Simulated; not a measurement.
## Charge state 0 of V_O in MgO (Fm-3m)

One charge state (0) of a vacancy in MgO (Fm-3m), run in a cell of 54 host atoms with 1 O taken out.

Method: plane-wave PAW DFT, r2SCAN; relaxation and single points of a defect supercell.

### Step 1. Set-up

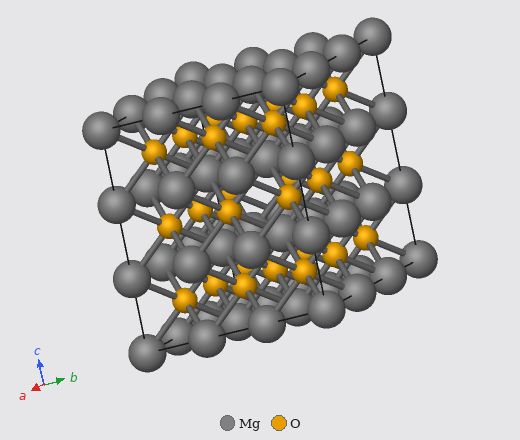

The cell as given, slightly off an axis (magnesium grey, oxygen orange). Bonds to atoms that aren't drawn are left out. Some periodic images of atoms are drawn too.

The cell holds 53 atoms: 27 Mg and 26 O. Cell: a = 8.919 Å, b = 8.919 Å, c = 8.919 Å, α = 60.0°, β = 60.0°, γ = 60.0°. It derives from MgO (space group Fm-3m). Nearest the centre at fractional (0.500, 0.500, 0.500): Mg46 at 2.10 Å, Mg50 at 2.10 Å, Mg34 at 2.10 Å, Mg28 at 2.10 Å, Mg44 at 2.10 Å, Mg32 at 2.10 Å, O26 at 2.97 Å, O24 at 2.97 Å.

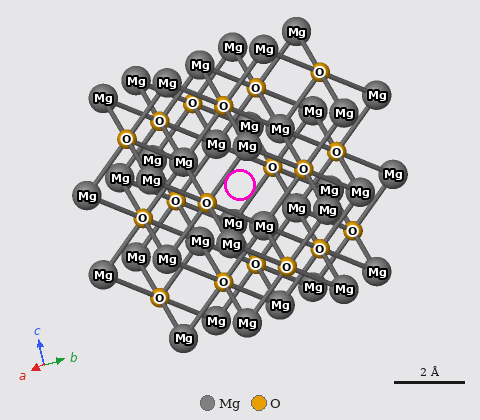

The atoms within 5 Å of the centre. A ring marks the centre wherever it is empty.

Structure file:

```xyz
53
Lattice="0.0000 6.3066 6.3066 6.3066 0.0000 6.3066 6.3066 6.3066 0.0000" Properties=species:S:1:pos:R:3 pbc="T T T"
Mg    0.0000    0.0000    0.0000
O     2.1022    2.1022    2.1022
Mg    2.1022    2.1022    0.0000
O     4.2044    4.2044    2.1022
Mg    4.2044    4.2044    0.0000
O     6.3066    6.3066    2.1022
Mg    2.1022    0.0000    2.1022
O     4.2044    2.1022    4.2044
Mg    4.2044    2.1022    2.1022
O     6.3066    4.2044    4.2044
Mg    6.3066    4.2044    2.1022
O     8.4088    6.3066    4.2044
Mg    4.2044    0.0000    4.2044
O     6.3066    2.1022    6.3066
Mg    6.3066    2.1022    4.2044
O     8.4088    4.2044    6.3066
Mg    8.4088    4.2044    4.2044
O    10.5110    6.3066    6.3066
Mg    0.0000    2.1022    2.1022
O     2.1022    4.2044    4.2044
Mg    2.1022    4.2044    2.1022
O     4.2044    6.3066    4.2044
Mg    4.2044    6.3066    2.1022
O     6.3066    8.4088    4.2044
Mg    2.1022    2.1022    4.2044
O     4.2044    4.2044    6.3066
Mg    4.2044    4.2044    4.2044
Mg    6.3066    6.3066    4.2044
O     8.4088    8.4088    6.3066
Mg    4.2044    2.1022    6.3066
O     6.3066    4.2044    8.4088
Mg    6.3066    4.2044    6.3066
O     8.4088    6.3066    8.4088
Mg    8.4088    6.3066    6.3066
O    10.5110    8.4088    8.4088
Mg    0.0000    4.2044    4.2044
O     2.1022    6.3066    6.3066
Mg    2.1022    6.3066    4.2044
O     4.2044    8.4088    6.3066
Mg    4.2044    8.4088    4.2044
O     6.3066   10.5110    6.3066
Mg    2.1022    4.2044    6.3066
O     4.2044    6.3066    8.4088
Mg    4.2044    6.3066    6.3066
O     6.3066    8.4088    8.4088
Mg    6.3066    8.4088    6.3066
O     8.4088   10.5110    8.4088
Mg    4.2044    4.2044    8.4088
O     6.3066    6.3066   10.5110
Mg    6.3066    6.3066    8.4088
O     8.4088    8.4088   10.5110
Mg    8.4088    8.4088    8.4088
O    10.5110   10.5110   10.5110
```

Screening for the image-charge correction: ε∞ = 3.23, ε0 = 10.09, from a response run on this crystal (DFPT, PBEsol) at that run's own cell.

The cell's shortest repeat is 8.9 Å.

### Step 2. Relaxation, r2SCAN

Each atom starts 0.05 Å or so off its site in a random direction: a symmetric start keeps its symmetry, and would miss off-centre moves and Jahn–Teller distortions. Forces are taken at one point at (¼, ¼, ¼).

Contents of q0.relax/input.yaml:

```yaml
crystal:
  lattice:
    - [0.0, 2.10219755, 2.10219755]
    - [2.10219755, 0.0, 2.10219755]
    - [2.10219755, 2.10219755, 0.0]
  atoms:
    - { symbol: Mg, position: [0.0, 0.0, 0.0] }
    - { symbol: O, position: [0.5, 0.5, 0.5] }
  supercell: [3, 3, 3]
  defects: [{ vacancy: 27 }]
basis:
  ecutwfc: 500
  xc_grid: 2
hamiltonian:
  xc: r2scan
kpoints:
  mp_grid: { grid: [1, 1, 1], shift: [0.25, 0.25, 0.25] }
scf:
  occupations: { method: fixed }
  max_iter: 60
output:
  forces: true
  charged_corrections: { epsilon: 3.23, static_epsilon: 10.09 }
relax:
  f_tol: 0.02
  max_steps: 80
  random_displacement: { amplitude: 0.05, seed: 4053 }
checkpoint:
  write: "../q0.relax.run"
  compress: false
  write_wavefunctions: true
  write_every: 100000
```

Run with:

```console
$ dft run input.yaml --threads 4 --pin off --max-ram 7536MiB --backend cpu --events-out ev --progress --plain --runs-dir out
```

Numbers of over 12 decimals in the logs are rounded to 6 here.

Output:

```text
[... repeated set-up lines and file paths are left out, and long positions are rounded to six places ...]
Engine: dft, aarch64-unknown-linux-gnu
Pseudopotentials: kind: paw
Pseudopotential: Mg, paw, valence charge 10, recommended cutoff 500 eV (meta_gga), Mg.paw
Pseudopotential: O, paw, valence charge 6, recommended cutoff 500 eV (meta_gga), O.paw
Functional definition: r2SCAN
  parameter k0 = 0.174
  parameter k1 = 0.065
  parameter a1 = 4.9479
  exchange = r2scan_x(k0 = k0, k1 = k1, a1 = a1)
  correlation = r2scan_c
Crystal: 53 atoms, lattice volume = 501.666 Å³
Basis set: ecut = 500 eV, 12675 PW (Γ), exchange–correlation on 144×144×144 points (8 copies of the dense FFT grid, shifted against one another)
Bands: 266, of which v1, the nominal top of the filled ones, is band 213 counted from 1 (212 counted from 0)
Symmetry: 1 space group operations
k-points: 1
Non-local potential: Mg, projectors of the file, l = 0: 3, l = 1: 2, l = 2: 1
Non-local potential: O, projectors of the file, l = 0: 2, l = 1: 2, l = 2: 1
PAW form: soft (Blöchl's): semilocal exchange-correlation on the pseudo side does not see the compensation charge
PAW frozen core: Mg, regenerated for the run's functional (the file was generated under x = pbe(κ = 0.804, μ = 0.219515), c = pbe(β = 0.066725))
PAW frozen core: O, regenerated for the run's functional (the file was generated under x = pbe(κ = 0.804, μ = 0.219515), c = pbe(β = 0.066725))
PAW one-centre angular grid: Mg, 302 points (default); XC on 224 Gauss nodes
PAW one-centre angular grid: O, 302 points (default); XC on 160 Gauss nodes
Initial density: superposition of atomic densities (neutral atoms: chi_scale 0, normalization atom), corrected by the library's trained network
Initial wavefunctions: pseudopotential atomic-orbital guess
Functional: x = r2scan, c = r2scan; τ floored in thin density (d = 2e-4 eV/Å³)
SCF iter   1: F=—  HF=-66877.994388 eV  |F-HF|=—  |Δ(HF+E_count)|=         —  Δρ=1.04e-2  dr2=3.62e-1  dr2_τ=1.93e0  ethr=1.77e-3  ⟨swp⟩=5.0  Hψ=777  notcnv=0  defer=51
preconditioner: auto → Resta (q_TF=auto, 2.655 Å⁻¹)  ε∞=2.9  [insulator: Δε(μ)=3.691 eV  Ē_g=17.315 eV  n_scr=168 (ndim 8)  ℏωp=24.0 eV  f_vac=0.000  ε∞_Penn≈2.9]
SCF iter   2: F=—  HF=-66880.263031 eV  |F-HF|=—  |Δ(HF+E_count)|=    2.27e0  Δρ=5.66e-3  dr2=1.17e-1  dr2_τ=5.57e-3  ethr=8.50e-5  ⟨swp⟩=3.0  Hψ=476  notcnv=0  defer=51
SCF iter   3: F=—  HF=-66880.256134 eV  |F-HF|=—  |Δ(HF+E_count)|=   6.90e-3  Δρ=2.00e-3  dr2=9.23e-3  dr2_τ=1.57e-3  ethr=2.74e-5  ⟨swp⟩=3.0  Hψ=318  notcnv=0  defer=51
SCF iter   4: F=—  HF=-66880.256045 eV  |F-HF|=—  |Δ(HF+E_count)|=   8.98e-5  Δρ=6.61e-4  dr2=2.27e-3  dr2_τ=3.35e-4  ethr=2.17e-6  ⟨swp⟩=2.0  Hψ=373  notcnv=0  defer=51
SCF iter   5: F=—  HF=-66880.255661 eV  |F-HF|=—  |Δ(HF+E_count)|=   3.84e-4  Δρ=2.41e-4  dr2=3.45e-4  dr2_τ=5.77e-6  ethr=5.33e-7  ⟨swp⟩=2.0  Hψ=320  notcnv=0  defer=51
SCF iter   6: F=—  HF=-66880.255622 eV  |F-HF|=—  |Δ(HF+E_count)|=   3.91e-5  Δρ=9.18e-5  dr2=3.22e-5  dr2_τ=2.91e-6  ethr=8.10e-8  ⟨swp⟩=2.0  Hψ=321  notcnv=0  defer=51
SCF iter   7: F=-66880.255617 eV  HF=-66880.255617 eV  |F-HF|=3.14e-7  |Δ(HF+E_count)|=   5.09e-6  Δρ=1.29e-5  dr2=7.77e-7  dr2_τ=4.86e-8  ethr=2.35e-9  ⟨swp⟩=4.0  Hψ=786  notcnv=0
SCF 1 converged in 7 iterations: F = -66880.255617 eV  dr2 = 7.77e-7
  greatest PAW one-centre occupation: 1.000 electrons in one spin orbital (limit 2), on the Mg atom at site 39 (counted from 0), in its partial waves of l = 0
relax step   1: F+E_penalty+E_count = -66880.25561660 eV  Δ(F+E_penalty+E_count) = +0.000e0 eV  max|allowed force component| = 9.079e-1 eV/Å  Δτ_max = 0.0000 Å  (7 SCF iters, dr2 threshold 1.00e-5 eV, accepted)
[... the SCF cycles and remarks between the steps are left out from here to the last step ...]
relax step   2: F+E_penalty+E_count = -66880.71682892 eV  Δ(F+E_penalty+E_count) = -4.612e-1 eV  max|allowed force component| = 5.085e-1 eV/Å  Δτ_max = 0.0407 Å  (5 SCF iters, dr2 threshold 5.15e-5 eV, accepted)
relax step   3: F+E_penalty+E_count = -66880.99573327 eV  Δ(F+E_penalty+E_count) = -2.789e-1 eV  max|allowed force component| = 1.544e-2 eV/Å  Δτ_max = 0.0481 Å  (6 SCF iters, dr2 threshold 1.62e-5 eV, accepted)
iter 1 solved again at ethr=3.69e-10 eV; its pass at ethr=3.10e-3 eV (dr2=1.57e-6 eV) is discarded
SCF iter   1: F=—  HF=-66880.995734 eV  |F-HF|=—  |Δ(HF+E_count)|=         —  Δρ=2.37e-5  dr2=1.58e-6  dr2_τ=2.70e-7  ethr=3.69e-10  ⟨swp⟩=1.0  Hψ=669  notcnv=0  defer=49
SCF iter   2: F=—  HF=-66880.995734 eV  |F-HF|=—  |Δ(HF+E_count)|=   2.14e-7  Δρ=9.39e-6  dr2=2.06e-7  dr2_τ=4.59e-8  ethr=3.69e-10  ⟨swp⟩=2.0  Hψ=322  notcnv=0  defer=49
SCF iter   3: F=-66880.995734 eV  HF=-66880.995734 eV  |F-HF|=4.17e-8  |Δ(HF+E_count)|=   1.61e-7  Δρ=3.98e-6  dr2=4.51e-8  dr2_τ=5.94e-9  ethr=2.35e-11  ⟨swp⟩=3.0  Hψ=696  notcnv=0
SCF 4 converged in 3 iterations: F = -66880.995734 eV  dr2 = 4.51e-8
relax step   4: F+E_penalty+E_count = -66880.99573392 eV  Δ(F+E_penalty+E_count) = -6.497e-7 eV  max|allowed force component| = 1.541e-2 eV/Å  Δτ_max = 0.0000 Å  (3 SCF iters, accepted)
NSCF: frozen V_eff on 1 k-points
the band table was solved once a step of the walk had ended and its energy, with any forces and stress, was formed, with the checks that follow a solve (1089 applications of the Hamiltonian). They found nothing against the state; [...]
iter 1 solved again at ethr=1.06e-11 eV; its pass at ethr=3.10e-3 eV (dr2=4.50e-8 eV) is discarded
SCF iter   1: F=—  HF=-66880.995734 eV  |F-HF|=—  |Δ(HF+E_count)|=         —  Δρ=3.98e-6  dr2=4.51e-8  dr2_τ=5.95e-9  ethr=1.06e-11  ⟨swp⟩=1.0  Hψ=738  notcnv=0
SCF iter   2: F=-66880.995734 eV  HF=-66880.995734 eV  |F-HF|=1.64e-8  |Δ(HF+E_count)|=   3.16e-8  Δρ=2.27e-6  dr2=1.63e-8  dr2_τ=1.27e-9  ethr=1.06e-11  ⟨swp⟩=3.0  Hψ=588  notcnv=0
SCF 5 converged in 2 iterations: F = -66880.995734 eV  dr2 = 1.63e-8
NSCF: frozen V_eff on 1 k-points
the band table was solved once a step of the walk had ended and its energy, with any forces and stress, was formed, with the checks that follow a solve (788 applications of the Hamiltonian). They found nothing against the state; [...]
SCF converged after 2 iterations
Free energy (F): -66880.995734 eV
Harris-Foulkes:  -66880.995734 eV  (|F-HF|=1.64e-8)
Internal energy: -66880.995734 eV  (E = F + TS)
E sigma→0 (E₀):  -66880.995734 eV
Fermi energy:    10.283610 eV
--- Per-component energies (eV) ---
  E_band       = -8465.727433
  E_kinetic    = 6755.164299
  E_local      = -43577.176536  (includes V_loc(G=0)·N_el)
  E_nonlocal   = 3802.334910
  E_hartree    = 15163.845304
  E_xc         = -2713.175664
  E_vxc        = -3915.690346  (∫ρ·V_xc dr)
  E_paw        = -12152.246186  (= ΣΔE_a)
  E_vpaw       = -2111.136583  (= ΣTr[D̂ρ^β])
  E_aug_tail   = 0.026857  (compensation charges beyond the density's cutoff)
  E_vtau       = 253.059090  (kinetic-family band-sum trace: ∫τ·v_τ [+ j·A + Jᵃ·Aᵃ] dr)
  E_ewald      = -34158.230633
  E_core_change = -1.538084  (= ΣΔE_core)
  E_smearing   = -0.000000  (= −TS)
  E_closure    = 0.000000  (closes the sum)
  Σ components = -66880.995734   (vs F -66880.995734, Δ=0.00e0)
--- Forces (eV/Å), atoms counted from 1 ---
  atom   1  Mg    -0.00047207     0.00369405    -0.00175006
  atom   2  O     -0.00042321    -0.00543127    -0.00068430
  [... 9 atoms left out ...]
  atom  12  O     -0.00073171    -0.00556979    -0.00254487
  [... 3 atoms left out ...]
  atom  16  O     -0.00570224    -0.00328359     0.00061308
  [... 11 atoms left out ...]
  atom  28  Mg    -0.00792960     0.00084394    -0.00241832
  atom  29  O     -0.00775232    -0.00580907    -0.00335629
  [... 1 atom left out ...]
  atom  31  O      0.00303404     0.00310454    -0.00242644
  atom  32  Mg     0.00734377     0.00689206    -0.00410301
  [... 1 atom left out ...]
  atom  34  Mg    -0.01592596     0.00713089     0.00829263
  [... 9 atoms left out ...]
  atom  44  Mg    -0.00563923    -0.00191248     0.00353160
  [... 1 atom left out ...]
  atom  46  Mg     0.00160410    -0.01247435    -0.00595497
  [... 3 atoms left out ...]
  atom  50  Mg     0.00767515     0.00569821    -0.00148505
  [... 3 atoms left out ...]
  max |Σ_I F_I| component: 2.77e-2 eV/Å
--- Band table (eV) ---
  k-point 0: bands = ["-67.3002", "-67.2876", "-67.2850", "-67.2836", [... 258 left out ...] "21.0434", "21.1655", "21.3418", "21.3430"]
--- Relaxed structure (4 steps of the walk, 4 accepted, 0 SCFs on fresh bases) ---
  F+E_penalty+E_count = -66880.99573392 eV   max|allowed force component| = 1.541e-2 eV/Å
  atoms:
    - { symbol: Mg, position: [-2.959950421254375e-5, 6.448532052372038e-5, 0.000437] }
    - { symbol: O, position: [0.166671, 0.166531, 0.167131] }
    [... 9 atoms left out ...]
    - { symbol: O, position: [0.165926, 0.500040, 0.834635] }
    [... 3 atoms left out ...]
    - { symbol: O, position: [0.165849, 0.834115, 0.500534] }
    [... 11 atoms left out ...]
    - { symbol: Mg, position: [0.332047, 0.332164, 0.668381] }
    - { symbol: O, position: [0.500023, 0.500178, 0.834685] }
    [... 1 atom left out ...]
    - { symbol: O, position: [0.500027, 0.834137, 0.166262] }
    - { symbol: Mg, position: [0.332085, 0.667851, 0.332424] }
    [... 1 atom left out ...]
    - { symbol: Mg, position: [0.331925, 0.668136, 0.668568] }
    [... 9 atoms left out ...]
    - { symbol: Mg, position: [0.667820, 0.331967, 0.332691] }
    [... 1 atom left out ...]
    - { symbol: Mg, position: [0.668102, 0.332147, 0.668562] }
    [... 3 atoms left out ...]
    - { symbol: Mg, position: [0.667954, 0.667925, 0.332559] }
    [... 3 atoms left out ...]
```

Wall time 78 s (4 threads of Arm Neoverse N1, shared host); peak memory 1.4 GiB.

Step by step:

```csv
step,energy less that of the first step (eV),largest force component (eV/Å)
1,0.0000,0.9079
2,-0.4612,0.5085
3,-0.7401,0.0154
4,-0.7401,0.0154
```

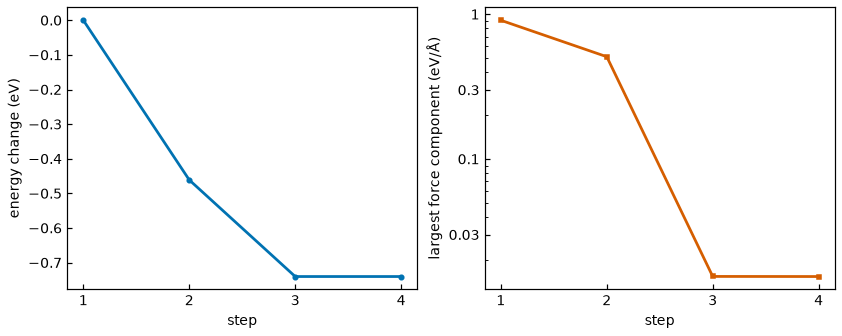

Energy and largest force along the relaxation.

The atoms that moved most (Å, from the sites as typed, ahead of the random displacement, the mean shift of all atoms taken out):

```
atom      dx      dy      dz  length
Mg34   0.018   0.000   0.000   0.018
Mg46   0.001   0.018   0.002   0.018
Mg32  -0.001  -0.017   0.000   0.017
Mg50   0.000   0.000   0.016   0.016
Mg44  -0.016   0.000  -0.001   0.016
Mg28   0.000  -0.001  -0.016   0.016
 O29   0.006   0.005   0.001   0.009
 O39  -0.005   0.006   0.000   0.008
```

The largest force component ends at 0.0154 eV/Å, within the tolerance of 0.02 eV/Å. The energy fell by 0.74 eV, counted from the randomly displaced start.

Neighbours of the ideal centre at the end:

```csv
atom,distance (Å)
Mg44,2.115
Mg32,2.116
Mg28,2.118
Mg50,2.118
Mg46,2.123
Mg34,2.123
O26,2.976
O10,2.978
O22,2.978
O31,2.978
O43,2.978
O16,2.980
O24,2.980
O39,2.981
O33,2.982
O12,2.982
```

(Part 1 of 2 ends here.)

[Logs are printed without paths, hosts, clocks, repeated set-up lines and the standing remarks that a program may print on its own settings, such as how far it seeks lower states.]

[Hosts, paths, dates, database ids (printed as entryN), source tags and the programs' standing remarks are cut or masked in the printed files.]

[A defect's name tells the site on which it was built; relaxed atoms can leave that site.]

[For some hosts the program warned that the k-mesh of the response run may be too coarse for force constants and the static dielectric constant; such warnings are not shown here.]
